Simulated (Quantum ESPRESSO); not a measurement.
**W: workfunction calculation (part 1 of 2)**

W (slab, 6 atoms in the cell), computed with Kohn-Sham DFT of a periodic cell, revPBE, GBRV 1.5 PBE, no spin polarisation (Quantum ESPRESSO 7.5).

The structure derives from an entry of the Crystallography Open Database.

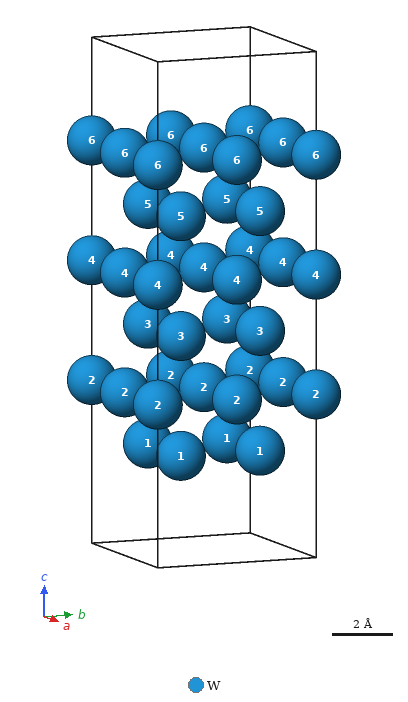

Fig. 1: The input geometry (spheres-only view of the 2 × 2 repeat of the cell, with the vacuum cut short, seen slightly off an axis; atoms are numbered from 1 in the order of the input). An atom can appear more than once, as a periodic image.

Results in brief:

- outcome: converged
- electrons treated: 83.900
- free energy: −12989.0221 eV
- Fermi energy: 7.590 eV
- gap on the k-point mesh: none (metallic)
- largest force (length of the vector): 0.197 eV/Å
- hardware: 2 threads of Arm Neoverse V2, 24 GiB of memory available, shared host
- wall time: 1.9 min (CPU time 3.8 min)
- peak memory: 0.7 GiB

Settings chosen away from the usual ones: mixing_beta set to 0.7; tot_charge set to 0.1. Further notes kept with the run: potentials made for another functional. Notes on the run: integrated real space q too different from target q; negative rho. Points of doubt noted for this run: potentials made for another functional; real space augmentation costs some mev and hundredths of ev per a. The cell is charged and computed with a neutralising background, so its energy and pressure depend on the cell and aren't those of a real crystal. Spin–orbit coupling is left out, which matters for W.

Input:
```
&CONTROL
  calculation = 'scf'
  prefix = 'pwscf'
  outdir = './tmp'
  pseudo_dir = './pseudo'
  tprnfor = .true.
  disk_io = 'low'
/
&SYSTEM
  ibrav = 0
  celldm(1) = 8
  nat = 6
  ntyp = 1
  ecutwfc = 50
  ecutrho = 250
  nbnd = 55
  input_dft = 'revpbe'
  occupations = 'smearing'
  smearing = 'fd'
  degauss = 0.00734986
  tot_charge = 0.1
/
&ELECTRONS
  conv_thr = 6d-09
  electron_maxstep = 150
  mixing_beta = 0.7
  mixing_mode = 'local-TF'
  tqr = .true.
/
ATOMIC_SPECIES
W    183.8400 w_pbe_v1.2.uspp.F.UPF
CELL_PARAMETERS alat
  0.6781408648339  -0.0000000000000   0.0000000000000
 -0.0000000000000   0.6781408648339   0.0000000000000
  0.0000000000000   0.0000000000000   5.9408265042923
ATOMIC_POSITIONS crystal
W      0.5000000000    0.5000000000    0.2982107356
W      0.0000000000    0.0000000000    0.3789264414
W      0.5000000000    0.5000000000    0.4596421471
W      0.0000000000    0.0000000000    0.5403578529
W      0.5000000000    0.5000000000    0.6210735586
W      0.0000000000    0.0000000000    0.7017892644
K_POINTS automatic
9 9 1 0 0 0
```

File pp_density.in:
```
&INPUTPP
  prefix = 'pwscf'
  outdir = './tmp'
  filplot = 'density.dat'
  plot_num = 0
/
&PLOT
  nfile = 1
  filepp(1) = 'density.dat'
  iflag = 3
  output_format = 6
  fileout = 'density.cube'
/
```

File pp_potential.in:
```
&INPUTPP
  prefix = 'pwscf'
  outdir = './tmp'
  filplot = 'potential.dat'
  plot_num = 11
/
&PLOT
  nfile = 1
  filepp(1) = 'potential.dat'
  iflag = 3
  output_format = 6
  fileout = 'potential.cube'
/
```

Launch command:
```bash
OMP_NUM_THREADS=1 mpirun -n 2 pw.x -nk 2 -in pw.in > pw.out
OMP_NUM_THREADS=1 mpirun -n 1 pp.x -in pp_density.in > pp_density.out
OMP_NUM_THREADS=1 mpirun -n 1 pp.x -in pp_potential.in > pp_potential.out
```

What the program printed:
```
This program is part of the open-source Quantum ESPRESSO suite
     for quantum simulation of materials; please cite
         "P. Giannozzi et al., J. Phys.:Condens. Matter 21 395502 (2009);
         "P. Giannozzi et al., J. Phys.:Condens. Matter 29 465901 (2017);
         "P. Giannozzi et al., J. Chem. Phys. 152 154105 (2020);
          URL
     in publications or presentations arising from this work. More details at

     IMPORTANT: XC functional enforced from input :
     Exchange-correlation= REVPBE
                           (   1   4   4   4   0   0   0)
     Any further DFT definition will be discarded
     Please, verify this is what you really want

     Message from routine setup:
     using ibrav=0 with symmetry is DISCOURAGED, use correct ibrav instead

     K-points division:     npool     =       2
     Subspace diagonalization in iterative solution of the eigenvalue problem:
     a serial algorithm will be used

     G-vector sticks info
     --------------------
     sticks:   dense  smooth     PW     G-vecs:    dense   smooth      PW
     Sum         593     481    145                93615    66877   11261

     Using Slab Decomposition

     bravais-lattice index     =            0
     lattice parameter (alat)  =       8.0000  a.u.
     unit-cell volume          =    1398.8033 (a.u.)^3
     number of atoms/cell      =            6
     number of atomic types    =            1
     number of electrons       =        83.90
     number of Kohn-Sham states=           55
     kinetic-energy cutoff     =      50.0000  Ry
     charge density cutoff     =     250.0000  Ry
     scf convergence threshold =      6.0E-09
     mixing beta               =       0.7000
     number of iterations used =            8  local-TF  mixing
     Exchange-correlation= REVPBE
                           (   1   4   4   4   0   0   0)

     celldm(1)=   8.000000  celldm(2)=   0.000000  celldm(3)=   0.000000
     celldm(4)=   0.000000  celldm(5)=   0.000000  celldm(6)=   0.000000

     crystal axes: (cart. coord. in units of alat)
               a(1) = (   0.678141  -0.000000   0.000000 )
               a(2) = (  -0.000000   0.678141   0.000000 )
               a(3) = (   0.000000   0.000000   5.940827 )

     reciprocal axes: (cart. coord. in units 2 pi/alat)
               b(1) = (  1.474620  0.000000 -0.000000 )
               b(2) = (  0.000000  1.474620 -0.000000 )
               b(3) = ( -0.000000 -0.000000  0.168327 )

     PseudoPot. # 1 for W  read from file:
     w_pbe_v1.2.uspp.F.UPF
     Pseudo is Ultrasoft + core correction, Zval = 14.0
     Generated by new atomic code, or converted to UPF format
     Using radial grid of  923 points,  8 beta functions with:
                l(1) =   0
                l(2) =   0
                l(3) =   0
                l(4) =   1
                l(5) =   1
                l(6) =   2
                l(7) =   2
                l(8) =   3
     Q(r) pseudized with  6 coefficients,  rinner =    1.350   1.350   1.350
                                                       1.350   1.350   1.350
                                                       1.350

     atomic species   valence    mass     pseudopotential
     W                14.00   183.84000     W ( 1.00)

     16 Sym. Ops., with inversion, found ( 8 have fractional translation)

   Cartesian axes

     site n.     atom                  positions (alat units)
         1        W      tau(   1) = (   0.3390704   0.3390704   1.7716182  )
         2        W      tau(   2) = (   0.0000000   0.0000000   2.2511362  )
         3        W      tau(   3) = (   0.3390704   0.3390704   2.7306542  )
         4        W      tau(   4) = (   0.0000000   0.0000000   3.2101723  )
         5        W      tau(   5) = (   0.3390704   0.3390704   3.6896903  )
         6        W      tau(   6) = (   0.0000000   0.0000000   4.1692083  )

     number of k points=    15  Fermi-Dirac smearing, width (Ry)=  0.0073
                       cart. coord. in units 2pi/alat
        k(    1) = (   0.0000000   0.0000000   0.0000000), wk =   0.0246914
        k(    2) = (   0.0000000   0.1638467   0.0000000), wk =   0.0987654
        k(    3) = (   0.0000000   0.3276933   0.0000000), wk =   0.0987654
        k(    4) = (   0.0000000   0.4915400   0.0000000), wk =   0.0987654
        k(    5) = (   0.0000000   0.6553866   0.0000000), wk =   0.0987654
        k(    6) = (   0.1638467   0.1638467   0.0000000), wk =   0.0987654
        k(    7) = (   0.1638467   0.3276933   0.0000000), wk =   0.1975309
        k(    8) = (   0.1638467   0.4915400   0.0000000), wk =   0.1975309
        k(    9) = (   0.1638467   0.6553866   0.0000000), wk =   0.1975309
        k(   10) = (   0.3276933   0.3276933   0.0000000), wk =   0.0987654
        k(   11) = (   0.3276933   0.4915400   0.0000000), wk =   0.1975309
        k(   12) = (   0.3276933   0.6553866   0.0000000), wk =   0.1975309
        k(   13) = (   0.4915400   0.4915400   0.0000000), wk =   0.0987654
        k(   14) = (   0.4915400   0.6553866   0.0000000), wk =   0.1975309
        k(   15) = (   0.6553866   0.6553866   0.0000000), wk =   0.0987654

     Dense  grid:    93615 G-vectors     FFT dimensions: (  30,  30, 240)

     Smooth grid:    66877 G-vectors     FFT dimensions: (  30,  30, 216)
     Real space treatment of Q(r)

     Check: negative core charge=   -0.000002

     Initializing real-space augmentation for DENSE grid
     Message from routine real_space_q:
     integrated real space q too different from target q
     Largest difference:   0.000018 for atom type # 1

     Initial potential from superposition of free atoms

     starting charge      83.3980, renormalised to      83.9000

     negative rho (up, down):  3.732E-01 0.000E+00
     Starting wfcs are   78 randomized atomic wfcs

     Self-consistent Calculation

     iteration #  1     ecut=    50.00 Ry     beta= 0.70
     Davidson diagonalization with overlap
     ethr =  1.00E-02,  avg # of iterations =  2.0

     negative rho (up, down):  3.820E-01 0.000E+00

     total energy              =    -954.25528689 Ry
     estimated scf accuracy    <      16.29893615 Ry

     iteration #  2     ecut=    50.00 Ry     beta= 0.70
     Davidson diagonalization with overlap
     ethr =  1.00E-02,  avg # of iterations =  1.0

     negative rho (up, down):  3.863E-01 0.000E+00

     total energy              =    -954.65459305 Ry
     estimated scf accuracy    <       1.19214598 Ry

     iteration #  3     ecut=    50.00 Ry     beta= 0.70
     Davidson diagonalization with overlap
     ethr =  1.42E-03,  avg # of iterations =  1.5

     negative rho (up, down):  3.978E-01 0.000E+00

     total energy              =    -954.66011042 Ry
     estimated scf accuracy    <       0.26453508 Ry

     iteration #  4     ecut=    50.00 Ry     beta= 0.70
     Davidson diagonalization with overlap
     ethr =  3.15E-04,  avg # of iterations =  2.0

     negative rho (up, down):  3.996E-01 0.000E+00

     total energy              =    -954.68100108 Ry
     estimated scf accuracy    <       0.06557617 Ry

     iteration #  5     ecut=    50.00 Ry     beta= 0.70
     Davidson diagonalization with overlap
     ethr =  7.82E-05,  avg # of iterations =  5.5

     negative rho (up, down):  3.990E-01 0.000E+00

     total energy              =    -954.67917193 Ry
     estimated scf accuracy    <       0.02400605 Ry

     iteration #  6     ecut=    50.00 Ry     beta= 0.70
     Davidson diagonalization with overlap
     ethr =  2.86E-05,  avg # of iterations =  4.1

     negative rho (up, down):  4.003E-01 0.000E+00

     total energy              =    -954.67608068 Ry
     estimated scf accuracy    <       0.02570275 Ry

     iteration #  7     ecut=    50.00 Ry     beta= 0.70
     Davidson diagonalization with overlap
     ethr =  2.86E-05,  avg # of iterations =  1.9

     negative rho (up, down):  3.958E-01 0.000E+00

     total energy              =    -954.67597561 Ry
     estimated scf accuracy    <       0.00710184 Ry

     iteration #  8     ecut=    50.00 Ry     beta= 0.70
     Davidson diagonalization with overlap
     ethr =  8.46E-06,  avg # of iterations =  2.4

     negative rho (up, down):  4.030E-01 0.000E+00

     total energy              =    -954.67558547 Ry
     estimated scf accuracy    <       0.00204949 Ry

     iteration #  9     ecut=    50.00 Ry     beta= 0.70
     Davidson diagonalization with overlap
     ethr =  2.44E-06,  avg # of iterations =  4.5

     negative rho (up, down):  3.998E-01 0.000E+00

     total energy              =    -954.67537701 Ry
     estimated scf accuracy    <       0.00239571 Ry

     iteration # 10     ecut=    50.00 Ry     beta= 0.70
     Davidson diagonalization with overlap
     ethr =  2.44E-06,  avg # of iterations =  1.4

     negative rho (up, down):  3.987E-01 0.000E+00

     total energy              =    -954.67546008 Ry
     estimated scf accuracy    <       0.00066137 Ry

     iteration # 11     ecut=    50.00 Ry     beta= 0.70
     Davidson diagonalization with overlap
     ethr =  7.88E-07,  avg # of iterations =  1.5

     negative rho (up, down):  3.977E-01 0.000E+00

     total energy              =    -954.67550733 Ry
     estimated scf accuracy    <       0.00000985 Ry

     iteration # 12     ecut=    50.00 Ry     beta= 0.70
     Davidson diagonalization with overlap
     ethr =  1.17E-08,  avg # of iterations =  4.5

     negative rho (up, down):  3.978E-01 0.000E+00

     total energy              =    -954.67551573 Ry
     estimated scf accuracy    <       0.00000381 Ry

     iteration # 13     ecut=    50.00 Ry     beta= 0.70
     Davidson diagonalization with overlap
     ethr =  4.54E-09,  avg # of iterations =  2.0

     negative rho (up, down):  3.977E-01 0.000E+00

     total energy              =    -954.67551566 Ry
     estimated scf accuracy    <       0.00000012 Ry

     iteration # 14     ecut=    50.00 Ry     beta= 0.70
     Davidson diagonalization with overlap
     ethr =  1.43E-10,  avg # of iterations =  4.9

     negative rho (up, down):  3.977E-01 0.000E+00

     total energy              =    -954.67551567 Ry
     estimated scf accuracy    <       0.00000006 Ry

     iteration # 15     ecut=    50.00 Ry     beta= 0.70
     Davidson diagonalization with overlap
     ethr =  6.57E-11,  avg # of iterations =  2.1

     negative rho (up, down):  3.977E-01 0.000E+00

     End of self-consistent calculation

          k = 0.0000 0.0000 0.0000 (  8339 PWs)   bands (ev):

   -66.4638 -66.4638 -66.2703 -66.2674 -66.1434 -66.0821 -30.9458 -30.9156
   -30.6655 -30.4593 -30.3416 -30.3416 -30.3363 -30.3363 -30.2127 -30.1889
   -30.1889 -30.1388 -30.1388 -30.0254 -30.0254 -29.9489 -29.8877 -29.8877
    -1.0478  -0.2066   1.0532   2.1715   2.3270   2.4925   3.2934   3.6846
     4.3878   5.2174   6.0385   6.7460   6.7948   7.0363   7.1919   7.1919
     7.7030   7.7030   7.8959   8.4517   8.6358   8.6358   8.9449   9.6261
     9.8442   9.8442   9.9033  10.1529  10.4047  10.8863  11.2234

          k = 0.0000 0.1638 0.0000 (  8320 PWs)   bands (ev):

   -66.4595 -66.4595 -66.2660 -66.2636 -66.1388 -66.0808 -30.9230 -30.9038
   -30.6809 -30.5219 -30.3921 -30.3728 -30.3293 -30.3250 -30.2821 -30.2416
   -30.1796 -30.1452 -30.1352 -30.0980 -30.0238 -29.9397 -29.9345 -29.8911
    -0.7101   0.0984   1.3202   2.4346   2.6083   2.7769   3.5414   3.9122
     4.5749   5.3418   6.0963   6.5605   6.6901   6.9917   7.0787   7.3053
     7.3622   7.7033   7.9985   8.0151   8.3495   8.4344   8.9154   9.3467
     9.3775   9.7311   9.9562  10.1480  10.4657  10.6350  10.8437

          k = 0.0000 0.3277 0.0000 (  8326 PWs)   bands (ev):
```
